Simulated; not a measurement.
# Na₃Sb seen along its three axes

Na₃Sb, hexagonal, space group P6₃/mmc (No. 194), a = 5.313 Å and c = 9.453 Å. Cell and atoms were relaxed with PBEsol.

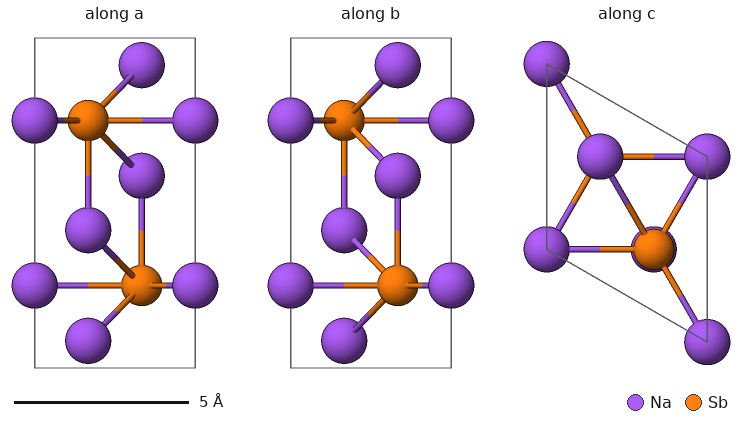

Down c the outline of the cell is a rhombus with angles of 60° and 120°, 5.31 Å on a side. The other two views show the cell's height c = 9.45 Å.

Atoms that lie behind one another merge in such a view: the 14 balls drawn show at 10 places down a, 10 places down b and 6 places down c.

Cost of the run (cell relaxation, PBEsol, spin-orbit, Na3Sb, 8 atoms, k-mesh 6×6×4, cutoff 420 eV): 1.8 min of wall time on 4 threads of Arm Neoverse V1, shared host.
